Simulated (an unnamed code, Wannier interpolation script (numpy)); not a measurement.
# Strain and the Hall conductivities of HfPd, part 2 of 2

How sensitive is the Hall response of HfPd to the lattice?

unnamed code; PBE, plane waves, spinors with spin–orbit coupling; Wannier interpolation.

So far, spin Hall conductivity: step 4 (interpolation on dense meshes) 340; step 7 (sums over the zone) 384.

## 8. Self-consistent run, the unnamed code

Level of this step: PBE plane-wave DFT on spinors with spin-orbit coupling, PAW potentials (unnamed code).

The cell is changed (axial strain +0.040, counted from the unstrained cell), and the chain is run anew.

The cell differs from the one that the last finished run ended in (a 3.374 → 3.241 Å, b 3.374 → 3.241 Å, c 3.173 → 3.438 Å).

File input.yaml:

```yaml
crystal:
  lattice:
    - [3.24139219, 0.0, 0.0]
    - [0.0, 3.24139219, 0.0]
    - [0.0, 0.0, 3.43780779]
  atoms:
    - { symbol: Hf, position: [0.0, 0.0, 0.0] }
    - { symbol: Pd, position: [0.5, 0.5, 0.5] }
kpoints:
  mp_grid: { grid: [7, 7, 6] }
  band_path:
    path:
      - [0.0, 0.0, 0.0]
      - [0.0, 0.5, 0.0]
      - [0.5, 0.5, 0.0]
      - [0.0, 0.0, 0.0]
      - [0.0, 0.0, 0.5]
      - [0.0, 0.5, 0.5]
    npoints: 15
scf:
  occupations: { method: fermi_dirac, width: 0.05 }
  n_extra_bands: 24
  max_iter: 120
hamiltonian:
  xc: pbe
magnetization:
  noncollinear: true
  spin_orbit: true
output:
  write_bands: true
  eigenvalues: true
checkpoint:
  write: ck
```

Started as:

```sh
$ dft run input.yaml --threads 4 --pin off --max-ram 9216MiB --backend cpu --events-out ev --progress --plain --runs-dir out
```

Numbers of over 12 decimals in the logs are rounded to 6 here.

The program printed:

```text
[...]
Crystal: 2 atoms, lattice volume = 36.120 Å³
Basis set: ecut = 420 eV, 707 PW (Γ)
Bands: 68, of which v1, the nominal top of the filled ones, is band 44 counted from 1 (43 counted from 0)
Symmetry: 16 space group operations + 16 with time reversal
[...]
k-points: 40 of 294
Projection manifold: j_resolved (fully-relativistic pseudo-atomic orbitals)
[...]
k-point 0: bands = [... 40 lower, 18.1046, 18.1046, 21.6222, 21.6222, 22.0975, 22.0975, 25.4585, 25.4585, ... 20 higher]
  k-point 1: bands = [... 40 lower, 18.1571, 18.1571, 21.2645, 21.2645, 21.9538, 21.9538, 24.2220, 24.2220, ... 20 higher]
  k-point 2: bands = [... 40 lower, 18.2824, 18.2824, 20.4850, 20.4850, 20.8337, 20.8337, 22.9001, 22.9001, ... 20 higher]
  k-point 39: bands = [... 40 lower, 18.9913, 18.9913, 19.1256, 19.1256, 19.7892, 19.7892, 25.9048, 25.9048, ... 20 higher]
[key lines of the parts left out:]
SCF converged after 10 iterations
Magnetization: |M| = 0.0000 μB,  M = (+0.0000, +0.0000, +0.0000) μB
Free energy (F): -22716.128419 eV
Fermi energy:    21.095420 eV
```

It took 7.5 s on 4 threads of Intel Xeon Platinum 8375C at 2.90GHz (Ice Lake), shared host; peak memory 0.67 GiB; 28 s of CPU time.

Read from the output:

| Property | Result |
| --- | --- |
| Fermi energy | 21.10 eV |

The run, held to time reversal, converged; its Fermi energy lies at 21.10 eV on this program's zero.

## 9. Wannier functions

The Wannier step is made anew for this run.

Trial orbitals: Hf 6s, Hf 6p, Hf 5d, Pd 5s, Pd 5p and Pd 4d (36 spinor functions). The windows are counted from the Fermi energy of the run before: outer to 36.1 eV above it, frozen to 3.0 eV.

input.yaml, the sections that differ from step 8:

```yaml
kpoints:
  mp_grid: { grid: [7, 7, 6] }
checkpoint:
  read: ck
output:
  wannier:
    kmesh: [4, 4, 4]
    projections:
      - { species: Hf, l: s, shell: 6 }
      - { species: Hf, l: p, shell: 6 }
      - { species: Hf, l: d, shell: 5 }
      - { species: Pd, l: s, shell: 5 }
      - { species: Pd, l: p, shell: 5 }
      - { species: Pd, l: d, shell: 4 }
    seedname: w
    disentanglement: { window: [12.97, 57.24], frozen_window: [12.97, 24.1] }
# crystal, scf, hamiltonian, magnetization: as in step 8
```

The program printed:

```text
[...]
Crystal: 2 atoms, lattice volume = 36.120 Å³
Basis set: ecut = 420 eV, 707 PW (Γ)
Bands: 68, of which v1, the nominal top of the filled ones, is band 44 counted from 1 (43 counted from 0)
Symmetry: 16 space group operations + 16 with time reversal
[...]
k-points: 40 of 294
Projection manifold: j_resolved (fully-relativistic pseudo-atomic orbitals)
[...]
k-point 0: bands = [... 40 lower, 18.1046, 18.1046, 21.6222, 21.6222, 22.0975, 22.0975, 25.4585, 25.4585, ... 20 higher]
  k-point 1: bands = [... 40 lower, 18.1571, 18.1571, 21.2645, 21.2645, 21.9538, 21.9538, 24.2220, 24.2220, ... 20 higher]
  k-point 2: bands = [... 40 lower, 18.2824, 18.2824, 20.4850, 20.4850, 20.8337, 20.8337, 22.9001, 22.9001, ... 20 higher]
  k-point 39: bands = [... 40 lower, 18.9913, 18.9913, 19.1256, 19.1256, 19.7892, 19.7892, 25.9048, 25.9048, ... 20 higher]
[key lines of the parts left out:]
SCF converged after 2 iterations
Magnetization: |M| = 0.0000 μB,  M = (+0.0000, +0.0000, +0.0000) μB
Free energy (F): -22716.128419 eV
Fermi energy:    21.095419 eV
```

The job ended after 19 s (4 threads; peak memory 0.85 GiB; 63 s of CPU time).

The run warns that some states missed the solver's threshold; the test on the path below shows whether that reached the model.

The run wrote the overlaps, projections and energies for the next step.

## 10. Interpolation on dense meshes

The script again builds its own model from the overlaps and sums it.

File berry.in:

```
seed = w
model = projections
fermi_energy = 21.09542
temperature = 300
threads = 4
electrons = 14
meshes = 20 20 20  44 44 44  64 64 64
reduce_mesh = true
outer_window = 12.97 56.30
frozen_window = 12.97 24.10
subspace_iterations = 15
spread_steps = 150
start = atomic
broadening = 0.1
bands_file = bands.tsv
path = 0 0 0  0 0.5 0  0.5 0.5 0  0 0 0  0 0 0.5  0 0.5 0.5
check_window = 1.5
```

Started as:

```sh
$ python berry.py berry.in
```

The program printed:

```text
Wannier interpolation of Berry-phase quantities

 bands 102, functions 36, k-points 64 (4 4 4), neighbours 6
 states in the outer window: 62 to 70; frozen: 16 to 22
 subspace: Omega_I = 33.1412 A^2 after 15 iterations; least singular value of the projections 4.19e-02; spread descent 140 steps; share on the trial orbitals 0.9885
 total spread 40.4600 A^2
   n      centre (A)                     spread (A^2)
   1    0.0001   -0.8917    0.0000     1.3616
   2    0.0000    0.8916    0.0000     1.3616
   3   -0.0001    0.0000    0.9267     1.2833
   4    0.0000    0.0000   -0.9268     1.2831
   5   -0.8916   -0.0002    0.0000     1.3617
   6    0.8917    0.0001    0.0000     1.3616
[...]
sums are averaged over 32 operations of the point group (16 with time reversal)
 Fermi level of the model for 14 electrons at 300 K: 21.1182 eV (+23 meV from the typed one)

 bands on the path within 1.5 eV of the Fermi level: miss against the run's own, r.m.s. 47.1 meV, largest 218 meV (798 levels)
 model ready after 17 s

 anomalous Hall conductivity at the Fermi level (S/cm)
   mesh            T = 0: yz          zx          xy    |  T: yz          zx          xy       seconds   points summed
   20   20   20          0.0         0.0         0.0  |         0.0         0.0         0.0       6.1      8000
   44   44   44          0.0         0.0         0.0  |         0.0         0.0         0.0       6.1      8064
   64   64   64          0.0         0.0         0.0  |         0.0         0.0         0.0      20.4     25920
 mesh 20 20 20: spin Hall z:xy x:yz y:zx     243.9     315.0     307.6; orbital    2614.0    3685.4    3373.9; Nernst   0.000   0.000   0.000
 mesh 44 44 44: spin Hall z:xy x:yz y:zx     251.8     329.6     321.3; orbital    2626.7    3717.6    3434.6; Nernst   0.000   0.000   0.000
 mesh 64 64 64: spin Hall z:xy x:yz y:zx     251.4     332.1     322.5; orbital    2625.6    3700.6    3418.0; Nernst   0.000   0.000   0.000
 largest part removed by the averaging on the shifted mesh 20 20 20 (noise of model and mesh): ahc 1, shc 5, ohc 141

 at the Fermi level, T = 300 K: states below 14.000, density of states 1.790 /eV a cell
[...]
plasma energies xx yy zz (eV):    6.455    6.455    6.223
[...]
spin Hall conductivity ((hbar/e) S/cm); rows current, columns field
   x         0.0        0.0        0.0
             0.0        0.0      332.1
             0.0     -322.5        0.0
   y         0.0        0.0     -332.1
             0.0        0.0        0.0
           322.5        0.0        0.0
   z         0.0      251.4        0.0
          -251.4        0.0        0.0
             0.0        0.0        0.0
 orbital (atom-centred) Hall conductivity ((hbar/e) S/cm); rows current, columns field
   x         0.0        0.0        0.0
             0.0        0.0     3700.6
             0.0    -3418.0        0.0
   y         0.0        0.0    -3700.6
             0.0        0.0        0.0
          3418.0        0.0        0.0
   z         0.0     2625.6        0.0
         -2625.6        0.0        0.0
             0.0        0.0        0.0
[...]
done after 50 s
```

Run time: 50 s. Hardware: 4 threads; peak memory 0.41 GiB; 2.6 min of CPU time.

Counting electrons on the dense mesh moves the Fermi energy by +23 meV from the typed one; the mesh and smearing of the self-consistent run and the miss of the model all enter. All sums of the script use the moved value.

The model follows the run's bands within 1.5 eV of the Fermi energy to 47 meV r.m.s. and 218 meV at worst, inside the 50 and 400 meV that were set as limits.

On the meshes from coarse to fine the spin Hall component z:xy at 300 K reads 244, 252 and 251 (hbar/e) S/cm. The last step changes it by under 1 %, so at the Fermi energy the sum has settled for this model.

## 11. Trends

```tsv
run	spin Hall conductivity ((hbar/e) S/cm)	miss along the path near the Fermi energy, r.m.s. (eV)	core-minutes
unstrained	340	0.0293	5.3
axial strain -0.040	384	0.0421	6.2
axial strain +0.040	251	0.0471	5.1
```

The runs together, line z:xy. Table of spin Hall conductivity, z:xy by shift of the Fermi energy, zero at the neutral filling; values in (hbar/e) S/cm:

```tsv
shift of the Fermi energy (eV)	unstrained	axial strain -0.040	axial strain +0.040
-1.50	990	735	433
-1.25	488	290	853
-1.00	280	229	644
-0.75	287	263	408
-0.50	379	416	322
-0.25	403	472	292
0.00	340	384	251
0.25	168	222	184
0.50	-123	-85.6	-201
0.75	-572	-852	-533
1.00	-520	-508	-253
1.25	-525	-602	-488
1.50	-808	-517	-632
```

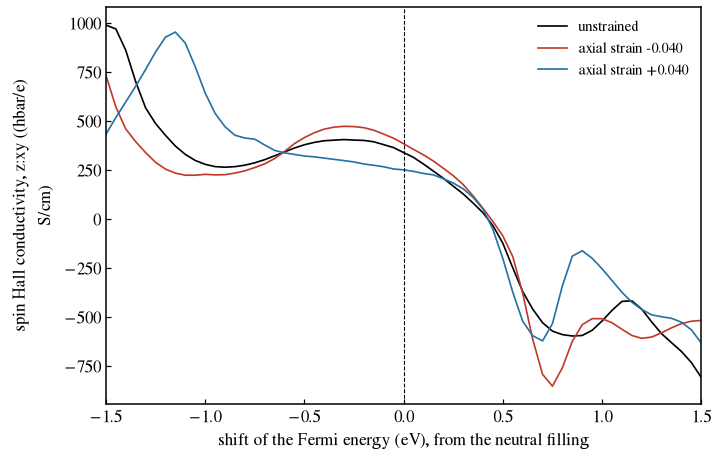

Spin Hall conductivity, z:xy against shift of the Fermi energy.

The three components z:xy, x:yz and y:zx, in (ħ/e) S/cm:

```tsv
run	z:xy	x:yz	y:zx
unstrained	340	340	340
axial strain -0.040	384	292	325
axial strain +0.040	251	332	322
```

## 12. Results

```json
{
  "spin Hall conductivity z:xy, unstrained": "340 (hbar/e) S/cm",
  "spin Hall conductivity z:xy, axial strain -0.040": "384 (hbar/e) S/cm",
  "spin Hall conductivity z:xy, axial strain +0.040": "251 (hbar/e) S/cm"
}
```

In words: The component that moves most, z:xy, spans 251 to 384 (ħ/e) S/cm over the 3 runs whose values stand. Atoms moved with the cell and were not relaxed. Axial strain changes the main axis by the stated share at fixed volume. Only the intrinsic part is computed; wherever there are carriers, scattering adds side-jump and skew parts of either sign. The cell comes from a database of computed structures and need not be a phase that has been made.

[Logs and program files are shortened in this print: banners, set-up blocks, solver, clock and traceback lines can be left out without a mark of their own.]

[Logs are printed without paths, hosts, clocks, repeated set-up lines and the standing remarks that a program may print on its own settings, such as how far it seeks lower states.]

[Hosts, paths, dates, database ids (printed as entryN), source tags and the programs' standing remarks are cut or masked in the printed files.]

[Where a cell is said to come from a database of computed structures, the database is the Materials Project.]

[Lattice constants of own cells that a recipe calls measured were typed without a cited source.]
